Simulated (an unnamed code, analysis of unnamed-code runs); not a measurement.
# Charge state +1 of Ca_Al in AlN (P6_3mc)

One charge state (+1) of a substitutional impurity in AlN (P6_3mc), run in a cell of 72 host atoms with 1 Al taken out and 1 Ca put in.

Method: plane-wave PAW DFT, PBE; relaxation and single points of a defect supercell at fixed charge in a uniform background, in the unnamed code.

### Step 1. The starting structure

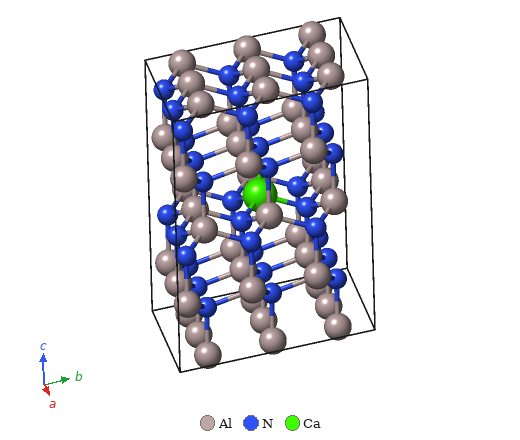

Start, viewed slightly off an axis; aluminium light grey, nitrogen blue, calcium green. Some periodic images of atoms are drawn too.

The cell holds 72 atoms: 35 Al, 36 N and 1 Ca. Its edges and angles: a = 9.389 Å, b = 9.389 Å, c = 10.035 Å, α = 90.0°, β = 90.0°, γ = 120.0°. It derives from AlN (space group P6_3mc). Nearest the centre at fractional (0.444, 0.556, 0.500): Ca34 at 0.00 Å, N11 at 1.90 Å, N43 at 1.90 Å, N35 at 1.90 Å, N40 at 1.91 Å, Al13 at 3.09 Å, Al9 at 3.09 Å, Al41 at 3.09 Å. The cell carries charge +1.

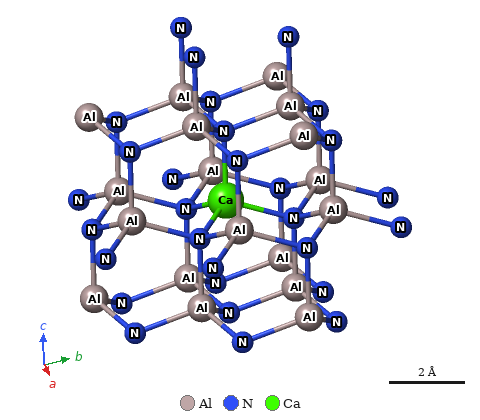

The atoms within 5 Å of the centre.

Coordinates:

```xyz
72
Lattice="9.3893 0.0000 0.0000 -4.6946 8.1313 0.0000 0.0000 0.0000 10.0348" Properties=species:S:1:pos:R:3 pbc="T T T"
Al    1.5649    0.9035    2.5049
Al    0.0000    1.8070    5.0136
N     1.5649    0.9035    4.4192
N     0.0000    1.8070    1.9104
Al    1.5649    0.9035    7.5223
Al    0.0000    1.8070   10.0310
N     1.5649    0.9035    9.4366
N     0.0000    1.8070    6.9279
Al    0.0000    3.6139    2.5049
Al   -1.5649    4.5174    5.0136
N     0.0000    3.6139    4.4192
N    -1.5649    4.5174    1.9104
Al    0.0000    3.6139    7.5223
Al   -1.5649    4.5174   10.0310
N     0.0000    3.6139    9.4366
N    -1.5649    4.5174    6.9279
Al   -1.5649    6.3244    2.5049
Al   -3.1298    7.2279    5.0136
N    -1.5649    6.3244    4.4192
N    -3.1298    7.2279    1.9104
Al   -1.5649    6.3244    7.5223
Al   -3.1298    7.2279   10.0310
N    -1.5649    6.3244    9.4366
N    -3.1298    7.2279    6.9279
Al    4.6946    0.9035    2.5049
Al    3.1298    1.8070    5.0136
N     4.6946    0.9035    4.4192
N     3.1298    1.8070    1.9104
Al    4.6946    0.9035    7.5223
Al    3.1298    1.8070   10.0310
N     4.6946    0.9035    9.4366
N     3.1298    1.8070    6.9279
Al    3.1298    3.6139    2.5049
Ca    1.5649    4.5174    5.0136
N     3.1298    3.6139    4.4192
N     1.5649    4.5174    1.9104
Al    3.1298    3.6139    7.5223
Al    1.5649    4.5174   10.0310
N     3.1298    3.6139    9.4366
N     1.5649    4.5174    6.9279
Al    1.5649    6.3244    2.5049
Al    0.0000    7.2279    5.0136
N     1.5649    6.3244    4.4192
N     0.0000    7.2279    1.9104
Al    1.5649    6.3244    7.5223
Al    0.0000    7.2279   10.0310
N     1.5649    6.3244    9.4366
N     0.0000    7.2279    6.9279
Al    7.8244    0.9035    2.5049
Al    6.2595    1.8070    5.0136
N     7.8244    0.9035    4.4192
N     6.2595    1.8070    1.9104
Al    7.8244    0.9035    7.5223
Al    6.2595    1.8070   10.0310
N     7.8244    0.9035    9.4366
N     6.2595    1.8070    6.9279
Al    6.2595    3.6139    2.5049
Al    4.6946    4.5174    5.0136
N     6.2595    3.6139    4.4192
N     4.6946    4.5174    1.9104
Al    6.2595    3.6139    7.5223
Al    4.6946    4.5174   10.0310
N     6.2595    3.6139    9.4366
N     4.6946    4.5174    6.9279
Al    4.6946    6.3244    2.5049
Al    3.1298    7.2279    5.0136
N     4.6946    6.3244    4.4192
N     3.1298    7.2279    1.9104
Al    4.6946    6.3244    7.5223
Al    3.1298    7.2279   10.0310
N     4.6946    6.3244    9.4366
N     3.1298    7.2279    6.9279
```

Screening for the image-charge correction: ε∞ = (4.49, 4.49, 4.72), ε0 = (8.15, 8.15, 9.65), computed on the host (DFPT, PBEsol, on the r2SCAN cell), and a cell off the functional's own equilibrium shifts the ionic part.

The cell's shortest repeat is 9.4 Å.

### Step 2. Relaxing the atoms, PBE

Each atom starts 0.05 Å or so off its site in a random direction: a symmetric start keeps its symmetry, and would miss off-centre moves and Jahn–Teller distortions. Forces are taken at the zone centre alone. The cell holds 1 electron fewer than the neutral one, with a uniform background that keeps it neutral on the whole.

Input file qp1.relax_smeared/input.yaml:

```yaml
crystal:
  lattice:
    - [3.12975696, 3.0e-08, 0.0]
    - [-1.5648785, 2.71044902, 0.0]
    - [0.0, 0.0, 5.0174033]
  atoms:
    - { symbol: Al, position: [0.66666667, 0.33333333, 0.49923537] }
    - { symbol: Al, position: [0.33333333, 0.66666667, 0.99923537] }
    - { symbol: "N", position: [0.66666667, 0.33333333, 0.88076463] }
    - { symbol: "N", position: [0.33333333, 0.66666667, 0.38076463] }
  supercell: [3, 3, 2]
  defects: [{ substitution: { at: 33, symbol: Ca } }]
total_charge: 1
basis:
  ecutwfc: 420
  xc_grid: 2
hamiltonian:
  xc: pbe
  pseudopotentials: { kind: paw, paw: { folder: soft_1 } }
kpoints:
  mp_grid: { grid: [1, 1, 1] }
scf:
  occupations: { method: fermi_dirac, width: 0.01 }
  max_iter: 60
output:
  forces: true
  charged_corrections: { epsilon: [4.49, 4.49, 4.72], static_epsilon: [8.15, 8.15, 9.65] }
relax:
  f_tol: 0.01
  max_steps: 80
  random_displacement: { amplitude: 0.05, seed: 9861 }
checkpoint:
  write: "../qp1.relax_smeared.run"
  compress: false
  write_wavefunctions: true
  write_every: 100000
```

Started as:

```
$ dft run input.yaml --threads 4 --pin off --max-ram 7536MiB --backend cpu --events-out ev --progress --plain --runs-dir out
```

Numbers of over 12 decimals in the logs are rounded to 6 here.

The log of the run:

```text
[... repeated set-up lines and file paths are left out, and long positions are rounded to six places ...]
Engine: dft, aarch64-unknown-linux-gnu
Pseudopotentials: kind: paw
Pseudopotential: Al, paw, valence charge 3, recommended cutoff 420 eV (normal), soft_1/Al.paw
Pseudopotential: N, paw, valence charge 5, recommended cutoff 420 eV (normal), soft_1/N.paw
Pseudopotential: Ca, paw, valence charge 10, recommended cutoff 420 eV (normal), soft_1/Ca.paw
Functional definition: PBE
  parameter kappa = 0.804
  parameter beta = 0.066725
  exchange = pbe_x(kappa = kappa, mu = beta*pi^2/3)
  correlation = pbe_c(beta = beta)
Crystal: 72 atoms, lattice volume = 766.132 Å³
Basis set: ecut = 420 eV, 14913 PW (Γ), exchange–correlation on 128×128×144 points (8 copies of the dense FFT grid, shifted against one another)
Bands: 219, of which v1, the nominal top of the filled ones, is band 147 counted from 1 (146 counted from 0)
Symmetry: 1 space group operations
k-points: 1
Non-local potential: Al, projectors of the file, l = 0: 2, l = 1: 2, l = 2: 1
Non-local potential: N, projectors of the file, l = 0: 2, l = 1: 2, l = 2: 1
Non-local potential: Ca, projectors of the file, l = 0: 3, l = 1: 2, l = 2: 2
PAW form: soft (Blöchl's): semilocal exchange-correlation on the pseudo side does not see the compensation charge
PAW one-centre angular grid: Al, 110 points (default); XC on 64 Gauss nodes
PAW one-centre angular grid: N, 110 points (default); XC on 64 Gauss nodes
PAW one-centre angular grid: Ca, 110 points (default); XC on 64 Gauss nodes
Initial density: superposition of atomic densities (chi_scale 0.1, normalization cell, long waves kept (reshape's long-wave potential 0.31 eV rms))
Initial wavefunctions: pseudopotential atomic-orbital guess
Functional: x = pbe(κ = 0.804, μ = 0.219515), c = pbe(β = 0.066725)
SCF iter   1: F=—  HF=-34610.384409 eV  |F-HF|=—  |Δ(HF+E_count)|=         —  Δρ=1.40e-1  dr2=2.09e2  ethr=3.10e-3  ⟨swp⟩=10.0  Hψ=1068  notcnv=0  defer=48
preconditioner: auto → Resta (q_TF=auto, 2.326 Å⁻¹)  ε∞=3.8  [insulator: Δε(μ)=0.064 eV  Ē_g=13.596 eV  σ=0.010 eV  W_gap=0.92  n_scr=162 (ndim 8)  ℏωp=22.7 eV  f_vac=0.000  D(μ)=16.72/eV (n_scr^D=84)  ε∞_Penn≈3.8]
SCF iter   2: F=—  HF=-34557.134155 eV  |F-HF|=—  |Δ(HF+E_count)|=    5.33e1  Δρ=5.55e-2  dr2=3.69e1  ethr=3.10e-3  ⟨swp⟩=3.0  Hψ=416  notcnv=0  defer=63
SCF iter   3: F=—  HF=-34547.972676 eV  |F-HF|=—  |Δ(HF+E_count)|=    9.16e0  Δρ=2.75e-2  dr2=6.24e0  ethr=3.10e-3  ⟨swp⟩=4.0  Hψ=577  notcnv=0  defer=64
SCF iter   4: F=—  HF=-34547.906586 eV  |F-HF|=—  |Δ(HF+E_count)|=   6.61e-2  Δρ=1.51e-2  dr2=3.04e0  ethr=2.12e-3  ⟨swp⟩=2.0  Hψ=168  notcnv=0  defer=64
SCF iter   5: F=—  HF=-34547.755203 eV  |F-HF|=—  |Δ(HF+E_count)|=   1.51e-1  Δρ=2.01e-2  dr2=4.79e0  ethr=1.03e-3  ⟨swp⟩=2.0  Hψ=258  notcnv=0  defer=64
SCF iter   6: F=—  HF=-34547.699817 eV  |F-HF|=—  |Δ(HF+E_count)|=   5.54e-2  Δρ=1.50e-2  dr2=2.82e0  ethr=1.03e-3  ⟨swp⟩=1.0  Hψ=155  notcnv=0  defer=64
SCF iter   7: F=—  HF=-34547.618952 eV  |F-HF|=—  |Δ(HF+E_count)|=   8.09e-2  Δρ=7.33e-3  dr2=7.69e-1  ethr=9.59e-4  ⟨swp⟩=1.0  Hψ=155  notcnv=0  defer=64
SCF iter   8: F=—  HF=-34547.613540 eV  |F-HF|=—  |Δ(HF+E_count)|=   5.41e-3  Δρ=5.63e-3  dr2=3.37e-1  ethr=2.61e-4  ⟨swp⟩=1.0  Hψ=155  notcnv=0  defer=64
SCF iter   9: F=—  HF=-34547.610175 eV  |F-HF|=—  |Δ(HF+E_count)|=   3.37e-3  Δρ=4.35e-3  dr2=3.22e-1  ethr=1.15e-4  ⟨swp⟩=2.0  Hψ=156  notcnv=0  defer=64
SCF iter  10: F=—  HF=-34547.606318 eV  |F-HF|=—  |Δ(HF+E_count)|=   3.86e-3  Δρ=2.55e-3  dr2=1.06e-1  ethr=1.10e-4  ⟨swp⟩=1.0  Hψ=155  notcnv=0  defer=64
SCF iter  11: F=—  HF=-34547.608143 eV  |F-HF|=—  |Δ(HF+E_count)|=   1.82e-3  Δρ=3.92e-3  dr2=2.16e-1  ethr=3.62e-5  ⟨swp⟩=1.0  Hψ=155  notcnv=0  defer=64
SCF iter  12: F=—  HF=-34547.604690 eV  |F-HF|=—  |Δ(HF+E_count)|=   3.45e-3  Δρ=5.09e-4  dr2=4.11e-3  ethr=3.62e-5  ⟨swp⟩=1.0  Hψ=155  notcnv=0  defer=64
SCF iter  13: F=—  HF=-34547.604714 eV  |F-HF|=—  |Δ(HF+E_count)|=   2.41e-5  Δρ=8.81e-4  dr2=1.12e-2  ethr=1.40e-6  ⟨swp⟩=1.0  Hψ=155  notcnv=0  defer=64
SCF iter  14: F=—  HF=-34547.604531 eV  |F-HF|=—  |Δ(HF+E_count)|=   1.82e-4  Δρ=1.52e-4  dr2=3.53e-4  ethr=1.40e-6  ⟨swp⟩=1.0  Hψ=155  notcnv=0  defer=64
SCF iter  15: F=—  HF=-34547.604891 eV  |F-HF|=—  |Δ(HF+E_count)|=   3.59e-4  Δρ=1.18e-4  dr2=2.40e-4  ethr=1.20e-7  ⟨swp⟩=1.0  Hψ=219  notcnv=0  defer=64
SCF iter  16: F=—  HF=-34547.604887 eV  |F-HF|=—  |Δ(HF+E_count)|=   3.72e-6  Δρ=2.81e-5  dr2=1.13e-5  ethr=8.15e-8  ⟨swp⟩=1.0  Hψ=155  notcnv=0  defer=64
SCF iter  17: F=-34547.604885 eV  HF=-34547.604887 eV  |F-HF|=1.95e-6  |Δ(HF+E_count)|=   2.17e-8  Δρ=1.20e-5  dr2=2.17e-6  ethr=8.50e-10  ⟨swp⟩=2.0  Hψ=526  notcnv=0
SCF 1 converged in 17 iterations: F = -34547.604885 eV  dr2 = 2.17e-6
  greatest PAW one-centre occupation: 0.996 electrons in one spin orbital (limit 2), on the Ca atom at site 33 (counted from 0), in its partial waves of l = 0
relax step   1: F+E_penalty+E_count = -34547.60488505 eV  Δ(F+E_penalty+E_count) = +0.000e0 eV  max|allowed force component| = 7.227e0 eV/Å  Δτ_max = 0.0000 Å  (17 SCF iters, dr2 threshold 2.50e-6 eV, accepted)
[... the SCF cycles and remarks between the steps are left out from here to the last step ...]
relax step   2: F+E_penalty+E_count = -34551.38122327 eV  Δ(F+E_penalty+E_count) = -3.776e0 eV  max|allowed force component| = 2.984e0 eV/Å  Δτ_max = 0.1837 Å  (13 SCF iters, dr2 threshold 1.00e-4 eV, accepted)
relax step   3: F+E_penalty+E_count = -34552.50768614 eV  Δ(F+E_penalty+E_count) = -1.126e0 eV  max|allowed force component| = 3.136e-1 eV/Å  Δτ_max = 0.2000 Å  (11 SCF iters, dr2 threshold 1.00e-4 eV, accepted)
relax step   4: F+E_penalty+E_count = -34552.51213993 eV  Δ(F+E_penalty+E_count) = -4.454e-3 eV  max|allowed force component| = 3.304e-1 eV/Å  Δτ_max = 0.0884 Å  (14 SCF iters, dr2 threshold 6.15e-6 eV, accepted)
relax step   5: F+E_penalty+E_count = -34552.53733331 eV  Δ(F+E_penalty+E_count) = -2.519e-2 eV  max|allowed force component| = 3.083e-2 eV/Å  Δτ_max = 0.0270 Å  (10 SCF iters, dr2 threshold 6.82e-6 eV, accepted)
relax step   6: F+E_penalty+E_count = -34552.53797491 eV  Δ(F+E_penalty+E_count) = -6.416e-4 eV  max|allowed force component| = 2.598e-2 eV/Å  Δτ_max = 0.0127 Å  (14 SCF iters, accepted)
SCF iter   1: F=—  HF=-34552.540542 eV  |F-HF|=—  |Δ(HF+E_count)|=         —  Δρ=4.11e-3  dr2=2.21e-1  ethr=6.86e-4  ⟨swp⟩=4.0  Hψ=461  notcnv=0  defer=6
SCF iter   2: F=—  HF=-34552.542514 eV  |F-HF|=—  |Δ(HF+E_count)|=   1.97e-3  Δρ=4.71e-3  dr2=2.30e-1  ethr=7.52e-5  ⟨swp⟩=1.0  Hψ=252  notcnv=0  defer=43
SCF iter   3: F=—  HF=-34552.538456 eV  |F-HF|=—  |Δ(HF+E_count)|=   4.06e-3  Δρ=1.36e-3  dr2=1.46e-2  ethr=7.52e-5  ⟨swp⟩=1.0  Hψ=154  notcnv=0  defer=43
SCF iter   4: F=—  HF=-34552.538866 eV  |F-HF|=—  |Δ(HF+E_count)|=   4.10e-4  Δρ=2.41e-3  dr2=8.54e-2  ethr=4.96e-6  ⟨swp⟩=2.0  Hψ=158  notcnv=0  defer=64
SCF iter   5: F=—  HF=-34552.538145 eV  |F-HF|=—  |Δ(HF+E_count)|=   7.21e-4  Δρ=1.32e-3  dr2=2.73e-2  ethr=4.96e-6  ⟨swp⟩=1.0  Hψ=154  notcnv=0  defer=64
SCF iter   6: F=—  HF=-34552.537940 eV  |F-HF|=—  |Δ(HF+E_count)|=   2.05e-4  Δρ=5.32e-4  dr2=5.22e-3  ethr=4.96e-6  ⟨swp⟩=1.0  Hψ=154  notcnv=0  defer=64
SCF iter   7: F=—  HF=-34552.537859 eV  |F-HF|=—  |Δ(HF+E_count)|=   8.13e-5  Δρ=2.82e-4  dr2=1.39e-3  ethr=1.77e-6  ⟨swp⟩=1.0  Hψ=154  notcnv=0  defer=64
SCF iter   8: F=—  HF=-34552.537815 eV  |F-HF|=—  |Δ(HF+E_count)|=   4.38e-5  Δρ=1.15e-4  dr2=1.96e-4  ethr=4.72e-7  ⟨swp⟩=1.0  Hψ=154  notcnv=0  defer=64
SCF iter   9: F=—  HF=-34552.537820 eV  |F-HF|=—  |Δ(HF+E_count)|=   5.39e-6  Δρ=1.04e-4  dr2=1.38e-4  ethr=6.68e-8  ⟨swp⟩=1.0  Hψ=154  notcnv=0  defer=64
SCF iter  10: F=—  HF=-34552.537813 eV  |F-HF|=—  |Δ(HF+E_count)|=   7.80e-6  Δρ=5.76e-5  dr2=4.82e-5  ethr=4.68e-8  ⟨swp⟩=1.0  Hψ=154  notcnv=0  defer=64
SCF iter  11: F=—  HF=-34552.538307 eV  |F-HF|=—  |Δ(HF+E_count)|=   4.94e-4  Δρ=1.39e-5  dr2=1.41e-6  ethr=1.64e-8  ⟨swp⟩=2.0  Hψ=299  notcnv=0  defer=64
SCF iter  12: F=—  HF=-34552.538307 eV  |F-HF|=—  |Δ(HF+E_count)|=   4.39e-8  Δρ=1.90e-5  dr2=6.08e-6  ethr=4.79e-10  ⟨swp⟩=2.0  Hψ=299  notcnv=0  defer=64
SCF iter  13: F=—  HF=-34552.538307 eV  |F-HF|=—  |Δ(HF+E_count)|=   6.72e-8  Δρ=3.75e-6  dr2=1.60e-7  ethr=4.79e-10  ⟨swp⟩=1.0  Hψ=154  notcnv=0  defer=64
SCF iter  14: F=—  HF=-34552.538307 eV  |F-HF|=—  |Δ(HF+E_count)|=  6.62e-10  Δρ=7.98e-6  dr2=1.15e-6  ethr=3.40e-11  ⟨swp⟩=3.0  Hψ=517  notcnv=0  recentre
SCF iter  15: F=-34552.538307 eV  HF=-34552.538307 eV  |F-HF|=3.11e-8  |Δ(HF+E_count)|=   1.30e-8  Δρ=1.49e-6  dr2=3.37e-8  ethr=3.40e-11  ⟨swp⟩=2.0  Hψ=383  notcnv=0
SCF 7 converged in 15 iterations: F = -34552.538307 eV  dr2 = 3.37e-8
relax step   7: F+E_penalty+E_count = -34552.53830699 eV  Δ(F+E_penalty+E_count) = -3.321e-4 eV  max|allowed force component| = 6.860e-3 eV/Å  Δτ_max = 0.0077 Å  (15 SCF iters, accepted)
NSCF: frozen V_eff on 1 k-points
the band table was solved once a step of the walk had ended and its energy, with any forces and stress, was formed, with the checks that follow a solve (1054 applications of the Hamiltonian). They found nothing against the state; [...]
SCF converged after 15 iterations
Free energy (F): -34552.538307 eV
Harris-Foulkes:  -34552.538307 eV  (|F-HF|=3.11e-8)
Internal energy: -34552.500474 eV  (E = F + TS)
E sigma→0 (E₀):  -34552.519391 eV
Entropy (-TS):   -0.037833 eV (-0.525 meV/atom)
Fermi energy:    7.159165 eV
--- Per-component energies (eV) ---
  E_band       = 415.017646
  E_kinetic    = 5856.018247
  E_local      = -8374.607231  (includes V_loc(G=0)·N_el)
  E_nonlocal   = 1679.353638
  E_hartree    = 3075.751069
  E_xc         = -3642.750637
  E_vxc        = -3963.987902  (∫ρ·V_xc dr)
  E_paw        = -21916.368608  (= ΣΔE_a)
  E_vpaw       = -933.292011  (= ΣTr[D̂ρ^β])
  E_aug_tail   = 0.031239  (compensation charges beyond the density's cutoff)
  E_ewald      = -11229.928191
  E_smearing   = -0.037833  (= −TS)
  E_closure    = 0.000000  (closes the sum)
  E_deformation_potential = 17.095099  (in the stress; not in F)
  Σ components = -34552.538307   (vs F -34552.538307, Δ=0.00e0)
--- Forces (eV/Å), atoms counted from 1 ---
  atom   1  Al     0.00074897     0.00221244     0.00040946
  atom   2  Al     0.00180404     0.00105595     0.00234991
  [... 6 atoms left out ...]
  atom   9  Al     0.00010951    -0.00100509     0.00195887
  [... 1 atom left out ...]
  atom  11  N     -0.00353108     0.00168387    -0.00280698
  [... 1 atom left out ...]
  atom  13  Al     0.00058956     0.00051848     0.00387731
  [... 19 atoms left out ...]
  atom  33  Al     0.00106107    -0.00060589     0.00193248
  atom  34  Ca     0.00036972    -0.00047849     0.00685986
  atom  35  N      0.00253314    -0.00189046    -0.00230496
  [... 4 atoms left out ...]
  atom  40  N      0.00182719     0.00053619    -0.00490257
  atom  41  Al     0.00073028    -0.00095209    -0.00034386
  [... 1 atom left out ...]
  atom  43  N     -0.00025165     0.00167631    -0.00021606
  [... 1 atom left out ...]
  atom  45  Al     0.00068288    -0.00166992     0.00237791
  [... 27 atoms left out ...]
  max |Σ_I F_I| component: 8.63e-5 eV/Å
--- Charged-cell corrections in eV (Makov–Payne, q = +1.000 e, ε = [8.150, 8.150, 9.650]) ---
  F (periodic)     = -34552.538307  (uncorrected; the corrections below are reported, never added to it)
  E_corr1          = +0.260789  (monopole, q²α_M/2ε̄L, of the cell on which ε is isotropic)
  F Makov-Payne    = -34552.277518  (F + E_corr1; no measured alignment; for a localised charge, not one spread in a band: unchecked)
  no potential alignment in this run, which stands beside a crystal: run the host's input off dft write-host-input, and read the two finished runs by dft place-levels (neither reads a slab, a wire or a sheet, whose cell leaves a vacuum)
--- Band table (eV) ---
  k-point 0: bands = ["-30.4653", "-11.8654", "-11.8640", "-11.7439", [... 211 left out ...] "17.2421", "17.5026", "17.5071", "17.5814"]
--- Relaxed structure (7 steps of the walk, 7 accepted, 0 SCFs on fresh bases) ---
  F+E_penalty+E_count = -34552.53830699 eV   max|allowed force component| = 6.860e-3 eV/Å
  atoms:
    - { symbol: Al, position: [0.222097, 0.111045, 0.248719] }
    - { symbol: Al, position: [0.106855, 0.217966, 0.500939] }
    [... 6 atoms left out ...]
    - { symbol: Al, position: [0.215331, 0.441354, 0.243114] }
    [... 1 atom left out ...]
    - { symbol: N, position: [0.185480, 0.426218, 0.429996] }
    [... 1 atom left out ...]
    - { symbol: Al, position: [0.219930, 0.443654, 0.755907] }
    [... 19 atoms left out ...]
    - { symbol: Al, position: [0.559114, 0.441444, 0.243192] }
    - { symbol: Ca, position: [0.444590, 0.556427, 0.491201] }
    - { symbol: N, position: [0.573830, 0.426525, 0.430057] }
    [... 4 atoms left out ...]
    - { symbol: N, position: [0.444553, 0.556051, 0.719909] }
    - { symbol: Al, position: [0.559305, 0.785446, 0.243026] }
    [... 1 atom left out ...]
    - { symbol: N, position: [0.574422, 0.815506, 0.429915] }
    [... 1 atom left out ...]
    - { symbol: Al, position: [0.556908, 0.780669, 0.755986] }
    [... 27 atoms left out ...]
```

Run time: 39 s. Hardware: 4 threads of Arm Neoverse V1, shared host; peak memory 0.86 GiB.

Relaxation path:

| step | energy less that of the first step (eV) | largest force component (eV/Å) |
| --- | --- | --- |
| 1 | 0.0000 | 7.2272 |
| 2 | -3.7763 | 2.9844 |
| 3 | -4.9028 | 0.3136 |
| 4 | -4.9073 | 0.3304 |
| 5 | -4.9324 | 0.0308 |
| 6 | -4.9331 | 0.0260 |
| 7 | -4.9334 | 0.0069 |

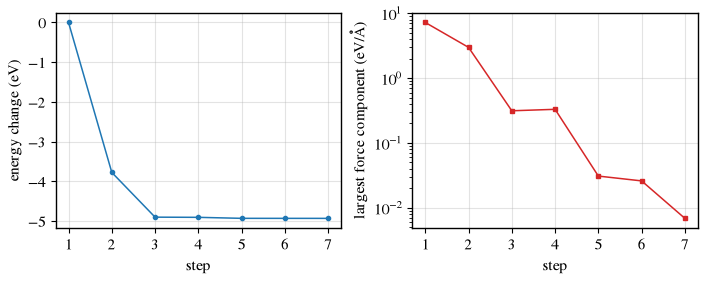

Energy and largest force along the relaxation.

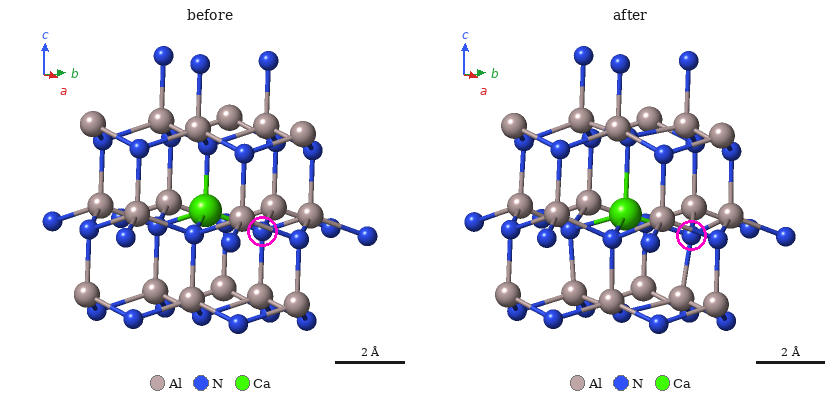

Before and after: the atoms that start within 5 Å of the centre. N43, which moves most, is ringed if it is among them.

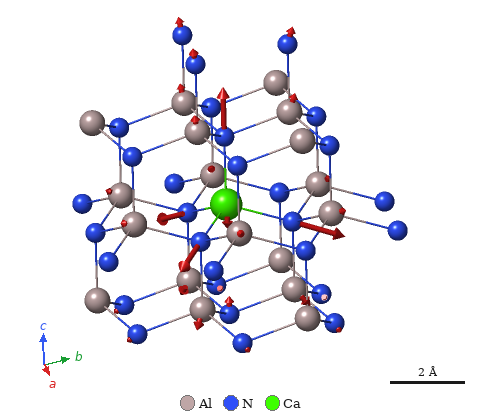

Displacements in the relaxation from the typed sites near the centre, exaggerated, the mean shift taken out; the longest in the cell stands for 0.32 Å.

The atoms that moved most (Å, from the sites as typed, ahead of the random displacement, the mean shift of all atoms taken out):

| atom | dx | dy | dz | length |
| --- | --- | --- | --- | --- |
| N43 | 0.001 | 0.303 | -0.107 | 0.322 |
| N11 | -0.258 | -0.152 | -0.106 | 0.318 |
| N35 | 0.257 | -0.149 | -0.106 | 0.315 |
| N40 | 0.000 | 0.000 | 0.294 | 0.294 |
| Al41 | 0.000 | 0.059 | -0.068 | 0.090 |
| Al9 | -0.049 | -0.029 | -0.067 | 0.088 |
| Al33 | 0.048 | -0.028 | -0.067 | 0.087 |
| Ca34 | -0.002 | 0.003 | -0.087 | 0.087 |

The largest force component ends at 0.0069 eV/Å, within the tolerance of 0.01 eV/Å. The energy fell by 4.93 eV, counted from the randomly displaced start.

Neighbours of Ca34 at the end:

| atom | distance (Å) |
| --- | --- |
| N43 | 2.195 |
| N11 | 2.195 |
| N35 | 2.195 |
| N40 | 2.295 |
| N36 | 2.944 |
| Al41 | 3.110 |
| Al9 | 3.110 |
| Al33 | 3.111 |
| Al42 | 3.171 |

(Continued in part 2 of 2.)

[Logs are printed without paths, hosts, clocks, repeated set-up lines and the standing remarks that a program may print on its own settings, such as how far it seeks lower states.]

[Hosts, paths, dates, database ids (printed as entryN), source tags and the programs' standing remarks are cut or masked in the printed files.]

[A defect's name tells the site on which it was built; relaxed atoms can leave that site.]

[For some hosts the program warned that the k-mesh of the response run may be too coarse for force constants and the static dielectric constant; such warnings are not shown here.]
